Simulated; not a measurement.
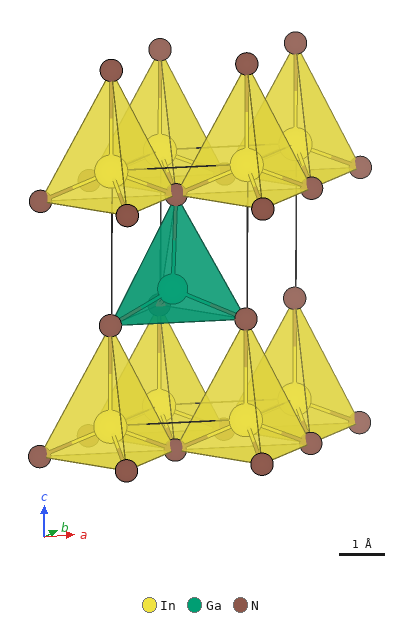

*The structure as given in the input (polyhedral view of the cell of the calculation, set on other vectors, seen slightly off an axis; polyhedra are completed across the faces of the cell). An atom can appear more than once, as a periodic image.*

# Run report: InGaN₂, geometry relaxation (part 1 of 2)

The run: geometry relaxation of InGaN₂ (4 atoms in the cell). Method and program: DFT PBEsol, scalar-relativistic, plane waves, PAW, no spin polarisation.

The structure derives from a Materials Project entry. It belongs to a series of runs on one base structure; here: all atoms moved at random, sigma 0.05 A a component, cell strained at random, sigma 0.06; relaxed back.

### Output
```
Engine: dft, x86_64-unknown-linux-gnu
Pseudopotentials: kind: paw
Pseudopotential: In, paw, valence charge 13, recommended cutoff 420 eV (normal), In.paw
Pseudopotential: Ga, paw, valence charge 13, recommended cutoff 420 eV (normal), Ga.paw
Pseudopotential: N, paw, valence charge 5, recommended cutoff 420 eV (normal), N.paw
Functional definition: PBEsol
  exchange = pbesol_x
  correlation = pbesol_c
Crystal: 4 atoms, lattice volume = 52.723 Å³
Basis set: ecut = 420 eV, 1027 PW (Γ), exchange–correlation on 48×48×80 points (8 copies of the dense FFT grid, shifted against one another)
Bands: 22, of which v1, the nominal top of the filled ones, is band 18 counted from 1 (17 counted from 0)
Symmetry: 1 space group operations
Space group: P1 (ITA 1), of the structure as read, at distance tolerance 3.7e-5 Å
k-points: 436 of 864 (time reversal used)
Non-local potential: In, projectors of the file, l = 0: 2, l = 1: 2, l = 2: 2, l = 3: 2
Non-local potential: Ga, projectors of the file, l = 0: 2, l = 1: 2, l = 2: 3, l = 3: 1
Non-local potential: N, projectors of the file, l = 0: 2, l = 1: 2, l = 2: 1
PAW form: soft (Blöchl's): semilocal exchange-correlation on the pseudo side does not see the compensation charge
PAW frozen core: In, regenerated for the run's functional, and the local potential with it (the file was generated under x = pbe(κ = 0.804, μ = 0.2195149727645171), c = pbe(β = 0.06672455060314922))
PAW frozen core: Ga, regenerated for the run's functional, and the local potential with it (the file was generated under x = pbe(κ = 0.804, μ = 0.2195149727645171), c = pbe(β = 0.06672455060314922))
PAW frozen core: N, regenerated for the run's functional, and the local potential with it (the file was generated under x = pbe(κ = 0.804, μ = 0.2195149727645171), c = pbe(β = 0.06672455060314922))
PAW one-centre angular grid: In, 590 points (default); XC on 64 Gauss nodes
PAW one-centre angular grid: Ga, 590 points (default); XC on 64 Gauss nodes
PAW one-centre angular grid: N, 110 points (default); XC on 64 Gauss nodes
Initial density: superposition of atomic densities (neutral atoms: chi_scale 0, normalization atom), corrected by the library's trained network
Initial wavefunctions: pseudopotential atomic-orbital guess
Functional: x = pbesol(κ = 0.804, μ = 0.12345679012345678), c = pbesol(β = 0.046)
SCF iter   1: F=—  HF=-10025.698076 eV  |F-HF|=—  |Δ(HF+E_count)|=         —  Δρ=1.32e-2  dr2=9.67e-2  ethr=1.77e-3  ⟨swp⟩=6.0  Hψ=42462  notcnv=0
preconditioner: auto → Resta (q_TF=auto, 2.560 Å⁻¹)  ε∞=4.9  [insulator: Δε(μ)=0.033 eV  Ē_g=15.512 eV  σ=0.030 eV  W_gap=0.55  n_scr=18 (ndim 8)  ℏωp=30.7 eV  f_vac=0.007  D(μ)=0.09/eV (n_scr^D=0)  ε∞_Penn≈4.9]
SCF iter   2: F=—  HF=-10025.675898 eV  |F-HF|=—  |Δ(HF+E_count)|=   2.22e-2  Δρ=4.92e-3  dr2=1.54e-2  ethr=2.69e-4  ⟨swp⟩=2.0  Hψ=14820  notcnv=0
SCF iter   3: F=—  HF=-10025.672137 eV  |F-HF|=—  |Δ(HF+E_count)|=   3.76e-3  Δρ=1.00e-3  dr2=3.69e-4  ethr=4.29e-5  ⟨swp⟩=2.0  Hψ=13937  notcnv=0
SCF iter   4: F=—  HF=-10025.672059 eV  |F-HF|=—  |Δ(HF+E_count)|=   7.84e-5  Δρ=4.35e-4  dr2=8.77e-5  ethr=1.02e-6  ⟨swp⟩=2.1  Hψ=15910  notcnv=0
SCF iter   5: F=—  HF=-10025.672029 eV  |F-HF|=—  |Δ(HF+E_count)|=   3.00e-5  Δρ=1.05e-4  dr2=7.88e-6  ethr=2.44e-7  ⟨swp⟩=2.2  Hψ=15298  notcnv=0
SCF iter   6: F=—  HF=-10025.672030 eV  |F-HF|=—  |Δ(HF+E_count)|=   1.40e-6  Δρ=3.32e-5  dr2=6.70e-7  ethr=2.19e-8  ⟨swp⟩=3.0  Hψ=17447  notcnv=0
SCF iter   7: F=-10025.672030 eV  HF=-10025.672030 eV  |F-HF|=1.06e-8  |Δ(HF+E_count)|=   9.63e-8  Δρ=8.91e-6  dr2=4.40e-8  ethr=2.78e-10  ⟨swp⟩=5.9  Hψ=43400  notcnv=0
SCF 1 converged in 7 iterations: F = -10025.672030 eV  dr2 = 4.40e-8
  greatest PAW one-centre occupation: 0.995 electrons in one spin orbital (limit 2), on the Ga atom at site 1 (counted from 0), in its partial waves of l = 2
relax step   1: F+E_penalty+E_count = -10025.67203033 eV  Δ(F+E_penalty+E_count) = +0.000e0 eV  max|allowed force component| = 2.551e0 eV/Å  Δτ_max = 0.0000 Å  P = +7.548 GPa  Ω = 52.723 Å³  (7 SCF iters, dr2 threshold 1.00e-7 eV, accepted)
Crystal: 4 atoms, lattice volume = 53.473 Å³
Basis set: ecut = 420 eV, 1055 PW (Γ), exchange–correlation on 48×48×80 points (8 copies of the dense FFT grid, shifted against one another)
Initial density: handed on by an earlier stage of this run
Initial wavefunctions: those handed on with the density
iter 1 solved again at ethr=6.76e-5 eV; its pass at ethr=3.10e-3 eV (dr2=2.43e-2 eV) is discarded
SCF iter   1: F=—  HF=-10026.225830 eV  |F-HF|=—  |Δ(HF+E_count)|=         —  Δρ=8.55e-3  dr2=2.43e-2  ethr=6.76e-5  ⟨swp⟩=1.5  Hψ=65901  notcnv=0
preconditioner: auto → Resta (q_TF=auto, 2.554 Å⁻¹)  ε∞=4.9  [insulator: Δε(μ)=0.037 eV  Ē_g=15.503 eV  σ=0.030 eV  W_gap=0.61  n_scr=22 (ndim 8)  ℏωp=30.5 eV  f_vac=0.007  D(μ)=0.09/eV (n_scr^D=0)  ε∞_Penn≈4.9]
SCF iter   2: F=—  HF=-10026.219669 eV  |F-HF|=—  |Δ(HF+E_count)|=   6.16e-3  Δρ=4.21e-3  dr2=6.00e-3  ethr=6.75e-5  ⟨swp⟩=2.5  Hψ=15014  notcnv=0
SCF iter   3: F=—  HF=-10026.217865 eV  |F-HF|=—  |Δ(HF+E_count)|=   1.80e-3  Δρ=5.66e-4  dr2=2.31e-4  ethr=1.67e-5  ⟨swp⟩=2.2  Hψ=16299  notcnv=0
SCF iter   4: F=—  HF=-10026.217823 eV  |F-HF|=—  |Δ(HF+E_count)|=   4.22e-5  Δρ=1.24e-4  dr2=1.38e-5  ethr=6.41e-7  ⟨swp⟩=2.5  Hψ=16435  notcnv=0
SCF iter   5: F=—  HF=-10026.217823 eV  |F-HF|=—  |Δ(HF+E_count)|=   1.67e-7  Δρ=7.94e-5  dr2=2.74e-6  ethr=3.84e-8  ⟨swp⟩=2.0  Hψ=17388  notcnv=0
SCF iter   6: F=-10026.217820 eV  HF=-10026.217820 eV  |F-HF|=2.24e-7  |Δ(HF+E_count)|=   2.68e-6  Δρ=2.28e-5  dr2=3.57e-7  ethr=1.11e-9  ⟨swp⟩=4.4  Hψ=51468  notcnv=0
SCF 2 converged in 6 iterations: F = -10026.217820 eV  dr2 = 3.57e-7
relax step   2: F+E_penalty+E_count = -10026.21781995 eV  Δ(F+E_penalty+E_count) = -5.458e-1 eV  max|allowed force component| = 1.273e0 eV/Å  Δτ_max = 0.0481 Å  P = +1.294 GPa  Ω = 53.473 Å³  energy of the carried Pulay correction = -2.033e-3 eV  (6 SCF iters, dr2 threshold 4.00e-7 eV, accepted)
Crystal: 4 atoms, lattice volume = 53.338 Å³
Basis set: ecut = 420 eV, 1071 PW (Γ), exchange–correlation on 48×48×80 points (8 copies of the dense FFT grid, shifted against one another)
iter 1 solved again at ethr=7.23e-5 eV; its pass at ethr=3.10e-3 eV (dr2=2.60e-2 eV) is discarded
SCF iter   1: F=—  HF=-10026.404921 eV  |F-HF|=—  |Δ(HF+E_count)|=         —  Δρ=8.52e-3  dr2=2.68e-2  ethr=7.23e-5  ⟨swp⟩=1.8  Hψ=69808  notcnv=0
preconditioner: auto → Resta (q_TF=auto, 2.555 Å⁻¹)  ε∞=4.9  [insulator: Δε(μ)=0.270 eV  Ē_g=15.535 eV  σ=0.030 eV  W_gap=1.00  n_scr=22 (ndim 8)  ℏωp=30.5 eV  f_vac=0.006  D(μ)=0.00/eV (n_scr^D=0)  ε∞_Penn≈4.9]
SCF iter   2: F=—  HF=-10026.398827 eV  |F-HF|=—  |Δ(HF+E_count)|=   6.09e-3  Δρ=4.63e-3  dr2=8.93e-3  ethr=7.23e-5  ⟨swp⟩=2.0  Hψ=11370  notcnv=0
SCF iter   3: F=—  HF=-10026.397077 eV  |F-HF|=—  |Δ(HF+E_count)|=   1.75e-3  Δρ=9.14e-4  dr2=3.95e-4  ethr=2.48e-5  ⟨swp⟩=2.1  Hψ=19200  notcnv=0
SCF iter   4: F=—  HF=-10026.397000 eV  |F-HF|=—  |Δ(HF+E_count)|=   7.68e-5  Δρ=4.04e-4  dr2=6.06e-5  ethr=1.10e-6  ⟨swp⟩=2.0  Hψ=17369  notcnv=0
SCF iter   5: F=—  HF=-10026.396964 eV  |F-HF|=—  |Δ(HF+E_count)|=   3.58e-5  Δρ=1.79e-4  dr2=1.61e-5  ethr=1.68e-7  ⟨swp⟩=2.9  Hψ=18755  notcnv=0
SCF iter   6: F=—  HF=-10026.396959 eV  |F-HF|=—  |Δ(HF+E_count)|=   5.31e-6  Δρ=3.82e-5  dr2=6.83e-7  ethr=4.47e-8  ⟨swp⟩=2.0  Hψ=17336  notcnv=0
SCF iter   7: F=-10026.396959 eV  HF=-10026.396959 eV  |F-HF|=1.68e-8  |Δ(HF+E_count)|=   3.20e-7  Δρ=1.07e-5  dr2=6.53e-8  ethr=1.11e-9  ⟨swp⟩=7.0  Hψ=53322  notcnv=0
SCF 3 converged in 7 iterations: F = -10026.396959 eV  dr2 = 6.53e-8
relax step   3: F+E_penalty+E_count = -10026.39695909 eV  Δ(F+E_penalty+E_count) = -1.791e-1 eV  max|allowed force component| = 2.454e-1 eV/Å  Δτ_max = 0.0647 Å  P = +0.267 GPa  Ω = 53.338 Å³  energy of the carried Pulay correction = -1.667e-3 eV  (7 SCF iters, dr2 threshold 4.00e-7 eV, accepted)
Crystal: 4 atoms, lattice volume = 53.465 Å³
iter 1 solved again at ethr=5.18e-6 eV; its pass at ethr=3.10e-3 eV (dr2=1.86e-3 eV) is discarded
SCF iter   1: F=—  HF=-10026.406113 eV  |F-HF|=—  |Δ(HF+E_count)|=         —  Δρ=2.38e-3  dr2=1.83e-3  ethr=5.18e-6  ⟨swp⟩=2.1  Hψ=67087  notcnv=0
preconditioner: auto → Resta (q_TF=auto, 2.554 Å⁻¹)  ε∞=4.9  [insulator: Δε(μ)=0.288 eV  Ē_g=15.509 eV  σ=0.030 eV  W_gap=1.00  n_scr=22 (ndim 8)  ℏωp=30.5 eV  f_vac=0.007  D(μ)=0.00/eV (n_scr^D=0)  ε∞_Penn≈4.9]
SCF iter   2: F=—  HF=-10026.405670 eV  |F-HF|=—  |Δ(HF+E_count)|=   4.44e-4  Δρ=1.19e-3  dr2=4.99e-4  ethr=5.09e-6  ⟨swp⟩=2.0  Hψ=15816  notcnv=0
SCF iter   3: F=—  HF=-10026.405543 eV  |F-HF|=—  |Δ(HF+E_count)|=   1.26e-4  Δρ=1.74e-4  dr2=1.72e-5  ethr=1.39e-6  ⟨swp⟩=2.7  Hψ=17287  notcnv=0
SCF iter   4: F=—  HF=-10026.405546 eV  |F-HF|=—  |Δ(HF+E_count)|=   2.42e-6  Δρ=8.63e-5  dr2=2.58e-6  ethr=4.78e-8  ⟨swp⟩=2.0  Hψ=17236  notcnv=0
iter 5 did not close the SCF: its close was put off for the readings that it lacked (scf_convergence_deferred on its scf_iter line)
SCF iter   5: F=-10026.405543 eV  HF=-10026.405543 eV  |F-HF|=8.18e-8  |Δ(HF+E_count)|=   2.60e-6  Δρ=2.46e-5  dr2=2.35e-7  ethr=7.18e-9  ⟨swp⟩=3.0  Hψ=18977  notcnv=0
SCF iter   6: F=-10026.405543 eV  HF=-10026.405543 eV  |F-HF|=1.26e-8  |Δ(HF+E_count)|=   4.82e-8  Δρ=7.14e-6  dr2=2.29e-8  ethr=6.54e-10  ⟨swp⟩=3.7  Hψ=44863  notcnv=0
SCF 4 converged in 6 iterations: F = -10026.405543 eV  dr2 = 2.29e-8
relax step   4: F+E_penalty+E_count = -10026.40554332 eV  Δ(F+E_penalty+E_count) = -8.584e-3 eV  max|allowed force component| = 1.988e-2 eV/Å  Δτ_max = 0.0137 Å  P = -0.064 GPa  Ω = 53.465 Å³  energy of the carried Pulay correction = -2.010e-3 eV  (6 SCF iters, dr2 threshold 4.00e-7 eV, accepted)
Crystal: 4 atoms, lattice volume = 53.384 Å³
iter 1 solved again at ethr=3.14e-7 eV; its pass at ethr=3.10e-3 eV (dr2=1.13e-4 eV) is discarded
SCF iter   1: F=—  HF=-10026.405704 eV  |F-HF|=—  |Δ(HF+E_count)|=         —  Δρ=5.51e-4  dr2=1.14e-4  ethr=3.14e-7  ⟨swp⟩=3.0  Hψ=61642  notcnv=0
preconditioner: auto → Resta (q_TF=auto, 2.555 Å⁻¹)  ε∞=4.9  [insulator: Δε(μ)=0.280 eV  Ē_g=15.516 eV  σ=0.030 eV  W_gap=1.00  n_scr=22 (ndim 8)  ℏωp=30.5 eV  f_vac=0.006  D(μ)=0.00/eV (n_scr^D=0)  ε∞_Penn≈4.9]
SCF iter   2: F=—  HF=-10026.405674 eV  |F-HF|=—  |Δ(HF+E_count)|=   3.09e-5  Δρ=2.45e-4  dr2=2.41e-5  ethr=3.14e-7  ⟨swp⟩=2.6  Hψ=16231  notcnv=0
SCF iter   3: F=—  HF=-10026.405667 eV  |F-HF|=—  |Δ(HF+E_count)|=   6.68e-6  Δρ=4.33e-5  dr2=1.77e-6  ethr=6.68e-8  ⟨swp⟩=2.1  Hψ=14881  notcnv=0
SCF iter   4: F=—  HF=-10026.405667 eV  |F-HF|=—  |Δ(HF+E_count)|=   2.89e-7  Δρ=1.02e-5  dr2=1.08e-7  ethr=4.91e-9  ⟨swp⟩=2.8  Hψ=16506  notcnv=0
SCF iter   5: F=—  HF=-10026.405667 eV  |F-HF|=—  |Δ(HF+E_count)|=   8.66e-9  Δρ=7.68e-6  dr2=2.50e-8  ethr=3.00e-10  ⟨swp⟩=2.2  Hψ=18677  notcnv=0
SCF iter   6: F=-10026.405667 eV  HF=-10026.405667 eV  |F-HF|=1.55e-9  |Δ(HF+E_count)|=   2.30e-8  Δρ=2.22e-6  dr2=3.79e-9  ethr=6.93e-11  ⟨swp⟩=5.2  Hψ=43196  notcnv=0
SCF 5 converged in 6 iterations: F = -10026.405667 eV  dr2 = 3.79e-9
relax step   5: F+E_penalty+E_count = -10026.40566661 eV  Δ(F+E_penalty+E_count) = -1.233e-4 eV  max|allowed force component| = 6.224e-2 eV/Å  Δτ_max = 0.0046 Å  P = +0.131 GPa  Ω = 53.384 Å³  energy of the carried Pulay correction = -1.792e-3 eV  (6 SCF iters, dr2 threshold 3.34e-8 eV, rejected (line search))
Crystal: 4 atoms, lattice volume = 53.441 Å³
iter 1 solved again at ethr=1.64e-7 eV; its pass at ethr=3.10e-3 eV (dr2=5.90e-5 eV) is discarded
SCF iter   1: F=—  HF=-10026.405674 eV  |F-HF|=—  |Δ(HF+E_count)|=         —  Δρ=3.90e-4  dr2=5.98e-5  ethr=1.64e-7  ⟨swp⟩=2.0  Hψ=54550  notcnv=0
preconditioner: auto → Resta (q_TF=auto, 2.554 Å⁻¹)  ε∞=4.9  [insulator: Δε(μ)=0.281 eV  Ē_g=15.511 eV  σ=0.030 eV  W_gap=1.00  n_scr=22 (ndim 8)  ℏωp=30.5 eV  f_vac=0.007  D(μ)=0.00/eV (n_scr^D=0)  ε∞_Penn≈4.9]
SCF iter   2: F=—  HF=-10026.405658 eV  |F-HF|=—  |Δ(HF+E_count)|=   1.59e-5  Δρ=1.73e-4  dr2=1.26e-5  ethr=1.64e-7  ⟨swp⟩=2.3  Hψ=16019  notcnv=0
SCF iter   3: F=—  HF=-10026.405656 eV  |F-HF|=—  |Δ(HF+E_count)|=   1.86e-6  Δρ=2.95e-5  dr2=1.08e-6  ethr=3.51e-8  ⟨swp⟩=2.1  Hψ=15337  notcnv=0
SCF iter   4: F=—  HF=-10026.405656 eV  |F-HF|=—  |Δ(HF+E_count)|=   2.09e-7  Δρ=1.05e-5  dr2=8.69e-8  ethr=3.00e-9  ⟨swp⟩=2.2  Hψ=16856  notcnv=0
SCF iter   5: F=—  HF=-10026.405656 eV  |F-HF|=—  |Δ(HF+E_count)|=   3.19e-8  Δρ=6.36e-6  dr2=1.94e-8  ethr=2.41e-10  ⟨swp⟩=3.0  Hψ=20308  notcnv=0
SCF iter   6: F=—  HF=-10026.405656 eV  |F-HF|=—  |Δ(HF+E_count)|=   1.40e-8  Δρ=1.82e-6  dr2=2.26e-9  ethr=5.39e-11  ⟨swp⟩=2.1  Hψ=17772  notcnv=0
SCF iter   7: F=-10026.405656 eV  HF=-10026.405656 eV  |F-HF|=3.64e-12  |Δ(HF+E_count)|=  3.06e-10  Δρ=4.48e-7  dr2=1.31e-10  ethr=1.00e-12  ⟨swp⟩=4.0  Hψ=48303  notcnv=0
SCF 6 converged in 7 iterations: F = -10026.405656 eV  dr2 = 1.31e-10
relax step   6: F+E_penalty+E_count = -10026.40565557 eV  Δ(F+E_penalty+E_count) = -1.122e-4 eV  max|allowed force component| = 5.175e-3 eV/Å  Δτ_max = 0.0016 Å  P = -0.009 GPa  Ω = 53.441 Å³  energy of the carried Pulay correction = -1.947e-3 eV  (7 SCF iters, accepted)
Initial wavefunctions: pseudopotential atomic-orbital guess (no wavefunctions were taken with the density)
iter 1 solved again at ethr=1.66e-7 eV; its pass at ethr=3.10e-3 eV (dr2=5.96e-5 eV) is discarded
SCF iter   1: F=—  HF=-10026.420177 eV  |F-HF|=—  |Δ(HF+E_count)|=         —  Δρ=1.08e-3  dr2=4.58e-5  ethr=1.66e-7  ⟨swp⟩=3.0  Hψ=65678  notcnv=0
preconditioner: auto → Resta (q_TF=auto, 2.554 Å⁻¹)  ε∞=4.9  [insulator: Δε(μ)=0.290 eV  Ē_g=15.511 eV  σ=0.030 eV  W_gap=1.00  n_scr=22 (ndim 8)  ℏωp=30.5 eV  f_vac=0.007  D(μ)=0.00/eV (n_scr^D=0)  ε∞_Penn≈4.9]
SCF iter   2: F=—  HF=-10026.421074 eV  |F-HF|=—  |Δ(HF+E_count)|=   8.97e-4  Δρ=5.53e-4  dr2=1.03e-5  ethr=1.27e-7  ⟨swp⟩=2.0  Hψ=12188  notcnv=0
SCF iter   3: F=—  HF=-10026.421380 eV  |F-HF|=—  |Δ(HF+E_count)|=   3.06e-4  Δρ=5.91e-5  dr2=2.79e-7  ethr=2.85e-8  ⟨swp⟩=2.0  Hψ=17019  notcnv=0
SCF iter   4: F=—  HF=-10026.421380 eV  |F-HF|=—  |Δ(HF+E_count)|=   7.13e-7  Δρ=1.48e-5  dr2=3.29e-8  ethr=7.74e-10  ⟨swp⟩=2.0  Hψ=17411  notcnv=0
SCF iter   5: F=—  HF=-10026.421380 eV  |F-HF|=—  |Δ(HF+E_count)|=   3.96e-8  Δρ=3.50e-6  dr2=2.94e-9  ethr=9.14e-11  ⟨swp⟩=2.0  Hψ=16496  notcnv=0
SCF iter   6: F=-10026.421380 eV  HF=-10026.421380 eV  |F-HF|=3.27e-11  |Δ(HF+E_count)|=   1.66e-9  Δρ=3.79e-7  dr2=6.57e-11  ethr=1.00e-12  ⟨swp⟩=3.0  Hψ=43330  notcnv=0
SCF 7 converged in 6 iterations: F = -10026.421380 eV  dr2 = 6.57e-11
relax step   7: F+E_penalty+E_count = -10026.42138026 eV  Δ(F+E_penalty+E_count) = -1.572e-2 eV  max|allowed force component| = 7.203e-3 eV/Å  Δτ_max = 0.0000 Å  P = +0.328 GPa  Ω = 53.441 Å³  stress off target by 1.06e0 GPa  SCF on the basis re-selected at this cell (its energy is not comparable with the rows above)  (6 SCF iters)
basis re-selected at this cell: Δ(F+E_penalty+E_count) = -1.572e-2 eV, ΔP = +0.338 GPa vs the last step (what re-selecting the basis moved, of the pressure what is left beyond the Pulay correction that the steps carried, after the strain that the cell walked since its last selection, with what the two solves' SCF thresholds leave and, on support functions, any second-order correction that the steps lacked; it is no measure of the basis error at this ecutwfc). This SCF's stress stands 1.06e0 GPa from its target on what of the cell is left free (relax.cell.stress_tol is 1.00e-1 GPa) and its largest allowed force component is 7.20e-3 eV/Å (relax.f_tol is 1.00e-2 eV/Å): not within both, so this SCF does not close the relaxation
Crystal: 4 atoms, lattice volume = 53.560 Å³
Basis set: ecut = 420 eV, 1087 PW (Γ), exchange–correlation on 48×48×80 points (8 copies of the dense FFT grid, shifted against one another)
iter 1 solved again at ethr=5.86e-7 eV; its pass at ethr=3.10e-3 eV (dr2=2.11e-4 eV) is discarded
```

Run time: the PBEsol cell relaxation behind this (4 atoms in its input) took 3.3 min (wall time) on 2 threads of virtual AMD Turin (Zen 5), with a peak memory of 0.87 GiB. Command: `dft run input.yaml --threads 2 --pin off --max-ram 5120MiB --backend cpu --events-out ev --progress --plain --runs-dir out`. The host was shared, so the time is rough. The program was a development build.
